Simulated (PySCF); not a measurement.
# Run report: SnCl2F2, energy and gradient calculation

SnCl2F2, computed with TPSSh/3-21G, RKS (PySCF 2.14.0).

The geometry comes from this level: PBE0-D4/def2-TZVP.

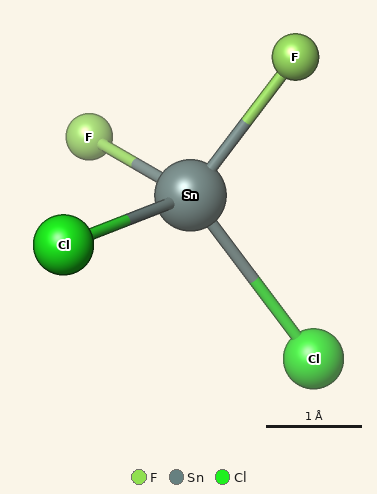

Fig. 1: The input geometry (ball-and-stick view, seen at a tilt). Sticks mark near contacts. Bond lengths as drawn: Cl–Sn 2.27 Å and F–Sn 1.89 Å.

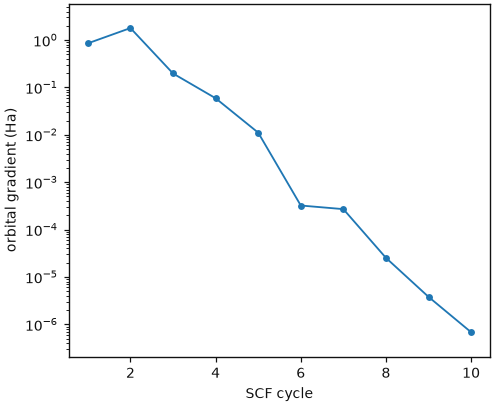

Fig. 2: Convergence of the self-consistent field: orbital gradient against the SCF cycle. The residual comes down, with one marked jump up, by a factor of about 2, at step 2.

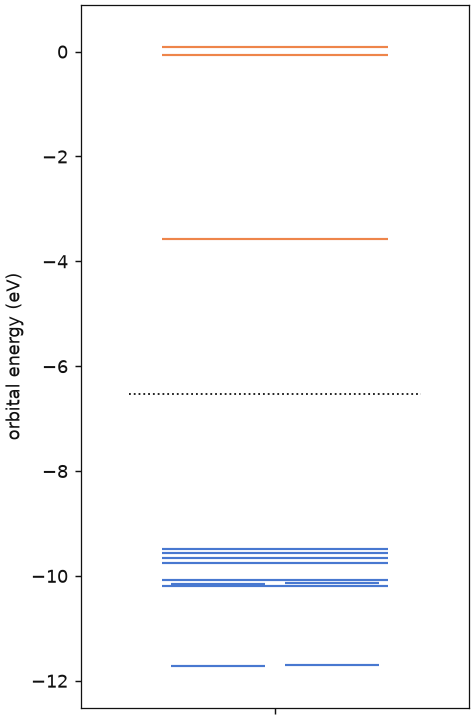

Fig. 3: Orbital energies near the frontier; the dotted line parts filled from empty levels, and levels within 0.02 eV of each other stand side by side. Highest filled −9.48 eV, lowest empty −3.58 eV, 5.90 eV apart.

These pictures come from the run below.

**The input (input.py)**
```python
# [F][Sn]([F])([Cl])[Cl]
from pyscf import gto, dft

mol = gto.Mole()
mol.atom = '''
F       -0.136000      -0.318500       1.871500
Sn       0.031600      -0.036600       0.013600
F        1.509000      -1.080200      -0.523100
Cl      -1.837700      -0.793000      -1.030000
Cl       0.483000       2.154700      -0.373400
'''
mol.verbose = 4
mol.basis = '3-21g'
mol.max_memory = 1860
mol.spin = 0
mol.build()

myscf = dft.RKS(mol)
myscf.xc = 'tpssh'
myscf.grids.level = 5
myscf.conv_tol = 1e-10
myscf.kernel()
if not myscf.converged:
    myscf = myscf.newton().run(myscf.mo_coeff, myscf.mo_occ)

etot = myscf.e_tot
print('E = %.10f Eh' % etot)
grad = myscf.nuc_grad_method().kernel()
dip = myscf.dip_moment()
pop, q = myscf.mulliken_pop()
```

Run as:
```bash
OMP_NUM_THREADS=1 python input.py
```

**The program's output**
```
PySCF version 2.14.0

[INPUT] num. atoms = 5
[INPUT] num. electrons = 102
[INPUT] charge = 0
[INPUT] spin (= nelec alpha-beta = 2S) = 0
[INPUT] symmetry False subgroup None
[INPUT] Mole.unit = angstrom
[INPUT] Symbol           X                Y                Z      unit          X                Y                Z       unit  Magmom
[INPUT]  1 F     -0.136000000000  -0.318500000000   1.871500000000 AA   -0.257002752941  -0.601877770674   3.536622442124 Bohr   0.0
[INPUT]  2 Sn     0.031600000000  -0.036600000000   0.013600000000 AA    0.059715345536  -0.069163976159   0.025700275294 Bohr   0.0
[INPUT]  3 F      1.509000000000  -1.080200000000  -0.523100000000 AA    2.851596721969  -2.041282159755  -0.988515735760 Bohr   0.0
[INPUT]  4 Cl    -1.837700000000  -0.793000000000  -1.030000000000 AA   -3.472749699113  -1.498552816780  -1.946417908302 Bohr   0.0
[INPUT]  5 Cl     0.483000000000   2.154700000000  -0.373400000000 AA    0.912737718165   4.071792880600  -0.705623734913 Bohr   0.0

nuclear repulsion = 798.395700138826
number of shells = 37
number of NR pGTOs = 165
number of NR cGTOs = 75
basis = 3-21g
ecp = {}

******** <class 'pyscf.dft.rks.RKS'> ********
method = RKS
initial guess = minao
damping factor = 0
level_shift factor = 0
DIIS = <class 'pyscf.scf.diis.CDIIS'>
diis_start_cycle = 1
diis_space = 8
diis_damp = 0
SCF conv_tol = 1e-10
SCF conv_tol_grad = None
SCF max_cycles = 50
direct_scf = True
direct_scf_tol = 1e-13
XC library pyscf.dft.libxc version 7.0.0
    S. Lehtola, C. Steigemann, M. J.T. Oliveira, and M. A.L. Marques.,  SoftwareX 7, 1–5 (2018)
XC functionals = tpssh
radial grids:
    Treutler-Ahlrichs [JCP 102, 346 (1995); DOI:10.1063/1.469408] (M4) radial grids

becke partition: Becke, JCP 88, 2547 (1988); DOI:10.1063/1.454033
pruning grids: <function nwchem_prune>
grids dens level: 5
symmetrized grids: False
atomic radii adjust function: <function treutler_atomic_radii_adjust>
small_rho_cutoff = 0
Set gradient conv threshold to 1e-05
Initial guess from minao.
tot grids = 220856
init E= -7100.17738991933
  HOMO = -0.399780257398378  LUMO = -0.174272895490462  gap/eV = 6.13637
cycle= 1 E= -7113.1381184685  delta_E=  -13  |g|= 0.852  |ddm|= 2.47
  HOMO = -0.224402099843912  LUMO = -0.119377150910888  gap/eV = 2.85787
cycle= 2 E= -7112.7087725664  delta_E= 0.429  |g|= 1.79  |ddm|= 2.75
  HOMO = -0.326017568330662  LUMO = -0.133027029839166  gap/eV = 5.25154
cycle= 3 E= -7113.27245341111  delta_E= -0.564  |g|= 0.197  |ddm|= 1.95
  HOMO = -0.354366546619281  LUMO = -0.1316588443639  gap/eV = 6.06019
cycle= 4 E= -7113.28442452726  delta_E= -0.012  |g|= 0.0591  |ddm|= 0.364
  HOMO = -0.34926876072331  LUMO = -0.131650068072163  gap/eV = 5.92171
cycle= 5 E= -7113.28538286999  delta_E= -0.000958  |g|= 0.0111  |ddm|= 0.0738
  HOMO = -0.348543462007817  LUMO = -0.131436996741988  gap/eV = 5.90777
cycle= 6 E= -7113.28540960707  delta_E= -2.67e-05  |g|= 0.000322  |ddm|= 0.0133
  HOMO = -0.348564696213103  LUMO = -0.131452554545172  gap/eV = 5.90792
cycle= 7 E= -7113.28540961651  delta_E= -9.44e-09  |g|= 0.00027  |ddm|= 0.000494
  HOMO = -0.348564617041565  LUMO = -0.131449621077552  gap/eV = 5.90800
cycle= 8 E= -7113.28540962883  delta_E= -1.23e-08  |g|= 2.53e-05  |ddm|= 0.000238
  HOMO = -0.348563806242009  LUMO = -0.131445275481919  gap/eV = 5.90810
cycle= 9 E= -7113.28540962896  delta_E= -1.3e-10  |g|= 3.8e-06  |ddm|= 4.15e-05
  HOMO = -0.348564116096274  LUMO = -0.131445890026489  gap/eV = 5.90809
cycle= 10 E= -7113.28540962897  delta_E= -1.82e-11  |g|= 6.82e-07  |ddm|= 7.27e-06
  HOMO = -0.348564134355502  LUMO = -0.131445869538914  gap/eV = 5.90809
Extra cycle  E= -7113.285409629  delta_E= -2.55e-11  |g|= 9.65e-07  |ddm|= 2.41e-06
converged SCF energy = -7113.285409629
E = -7113.2854096290 Eh

******** <class 'pyscf.grad.rks.Gradients'> for <class 'pyscf.dft.rks.RKS'> ********
unit = Eh/Bohr
grid_response = False
--------------- RKS gradients ---------------
         x                y                z
0 F    -0.0008124445     0.0020496454    -0.0063740960
1 Sn    -0.0185710251     0.0187966472    -0.0186534103
2 F    -0.0052815132     0.0041170027     0.0001363601
3 Cl     0.0307670084     0.0109574003     0.0176498956
4 Cl    -0.0061247905    -0.0359155404     0.0072157561
----------------------------------------------
Dipole moment(X, Y, Z, Debye):  0.01775, -0.01786,  0.01860
 ** Mulliken pop  **
pop of  0 F 1s            1.98369
pop of  0 F 2s            0.45129
pop of  0 F 3s            1.53490
pop of  0 F 2px           0.86795
pop of  0 F 2py           0.86456
pop of  0 F 2pz           0.72579
pop of  0 F 3px           1.02846
pop of  0 F 3py           1.02315
pop of  0 F 3pz           0.87289
pop of  1 Sn 1s           1.99989
pop of  1 Sn 2s           1.99982
pop of  1 Sn 3s           1.99570
pop of  1 Sn 4s           1.99833
pop of  1 Sn 5s           0.90950
pop of  1 Sn 6s           0.03262
pop of  1 Sn 2px          1.99940
pop of  1 Sn 2py          1.99940
pop of  1 Sn 2pz          1.99939
pop of  1 Sn 3px          1.99783
pop of  1 Sn 3py          1.99784
pop of  1 Sn 3pz          1.99782
pop of  1 Sn 4px          1.98233
pop of  1 Sn 4py          1.98195
pop of  1 Sn 4pz          1.98290
pop of  1 Sn 5px          0.47122
pop of  1 Sn 5py          0.49080
pop of  1 Sn 5pz          0.44262
pop of  1 Sn 6px          0.08666
pop of  1 Sn 6py          0.08900
pop of  1 Sn 6pz          0.08341
pop of  1 Sn 3dxy         1.99913
pop of  1 Sn 3dyz         1.99963
pop of  1 Sn 3dz^2        1.99881
pop of  1 Sn 3dxz         1.99943
pop of  1 Sn 3dx2-y2      1.99926
pop of  1 Sn 4dxy         1.99730
pop of  1 Sn 4dyz         1.99889
pop of  1 Sn 4dz^2        1.99696
pop of  1 Sn 4dxz         1.99879
pop of  1 Sn 4dx2-y2      1.99828
pop of  2 F 1s            1.98369
pop of  2 F 2s            0.45129
pop of  2 F 3s            1.53490
pop of  2 F 2px           0.77740
pop of  2 F 2py           0.82214
pop of  2 F 2pz           0.85874
pop of  2 F 3px           0.92795
pop of  2 F 3py           0.97606
pop of  2 F 3pz           1.02050
pop of  3 Cl 1s           1.99854
pop of  3 Cl 2s           1.95483
pop of  3 Cl 3s           1.15673
pop of  3 Cl 4s           0.90800
pop of  3 Cl 2px          1.96203
pop of  3 Cl 2py          1.96620
pop of  3 Cl 2pz          1.96565
pop of  3 Cl 3px          0.94701
pop of  3 Cl 3py          1.06126
pop of  3 Cl 3pz          1.04433
pop of  3 Cl 4px          0.72770
pop of  3 Cl 4py          0.85153
pop of  3 Cl 4pz          0.84104
pop of  4 Cl 1s           1.99854
pop of  4 Cl 2s           1.95483
pop of  4 Cl 3s           1.15673
pop of  4 Cl 4s           0.90800
pop of  4 Cl 2px          1.96681
pop of  4 Cl 2py          1.96005
pop of  4 Cl 2pz          1.96702
pop of  4 Cl 3px          1.07721
pop of  4 Cl 3py          0.89389
pop of  4 Cl 3pz          1.08150
pop of  4 Cl 4px          0.87271
pop of  4 Cl 4py          0.66512
pop of  4 Cl 4pz          0.88243
 ** Mulliken atomic charges  **
charge of    0F =     -0.35268
charge of    1Sn =      1.47506
charge of    2F =     -0.35267
charge of    3Cl =     -0.38486
charge of    4Cl =     -0.38485
```

**Summary**

| quantity | value |
| --- | --- |
| outcome | converged |
| total energy | −7113.285410 hartree |
| basis functions | 75 |
| largest force | 1.910 eV/Å |
| HOMO | −9.48 eV |
| LUMO | −3.58 eV |
| dipole moment | 0.03 D |
| hardware | 1 thread of Intel Xeon @ 2.50GHz (Skylake/Cascade Lake), 189 GiB of memory available, shared host |
| wall time | 60 s |
| peak memory | 0.74 GiB |

**Remarks**

Also noted for this run: no relativistic term for heavy atoms.
